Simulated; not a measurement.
# ε₂ of CsCl by LDA, PBE and r²SCAN

CsCl in the cubic space group Pm3̄m, with a = 4.123 Å. The same cell was run with LDA, PBE and r²SCAN on 8 × 8 × 8 k-points with the bands interpolated in between, from independent transitions between the bands. The plot shows ε₂.

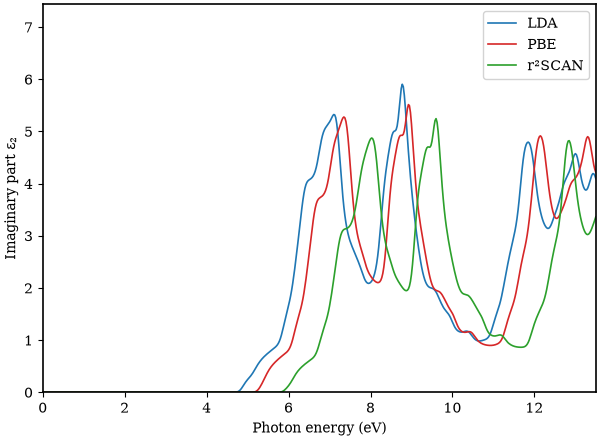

| functional | smallest vertical gap (eV) | ε∞ | one peak of ε₂ (eV) |
| --- | --- | --- | --- |
| LDA | 4.85 | 3.25 | 8.8 |
| PBE | 5.27 | 3.12 | 8.9 |
| r²SCAN | 5.90 | 2.91 | 9.6 |

r²SCAN opens the widest vertical gap, 5.90 eV, 1.05 eV more than LDA, and has the lowest ε∞. The attraction between electron and hole is left out; with a gap this wide it binds excitons that shape the first part of a measured spectrum. Local fields are left out. All of these functionals as a rule give too small a gap.

Unless a measurement is named, the values are calculated.

Wall times of the underlying runs (SCF, optical response and bands, CsCl, 2 atoms, k-mesh 6×6×6, dense mesh 8×8×8), all on 4 threads of Arm Neoverse V2, shared host:

| level | cutoff | wall time |
| --- | --- | --- |
| LDA | 420 eV | 5.4 s |
| r2SCAN | 500 eV | 11 s |
| PBE | 420 eV | 5.4 s |
